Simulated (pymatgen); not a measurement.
# Neutron powder lines of YbPdAs

YbPdAs in the hexagonal space group P6̄2m; a = 6.933 Å and c = 4.209 Å (computed by DFT). What is shown is a simulation from the crystal structure: neutrons of 1.5402 Å, from 10° to 65°, kinematic theory, B factors of 1.0 to 1.2 Å². Lines under 1 % of the strongest are left out.

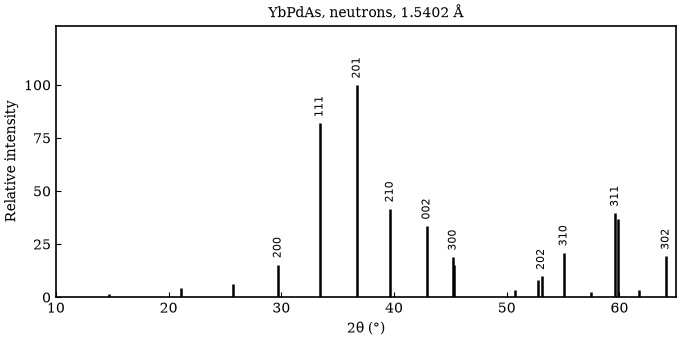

The strongest line is (201) at 2θ = 36.73°, which by Bragg's law belongs to a spacing of 2.444 Å. The next strongest, (111) at 33.45°, reaches 82 % of it. (201) gathers 12 equivalent planes, which helps it to its height in a powder. Towards low angles the pattern ends with (100) at 14.74°, from planes 6.004 Å apart.

Run time: 1.2 s on 1 thread of Arm Neoverse V2, shared host (pymatgen, neutron powder pattern, YbAsPd).
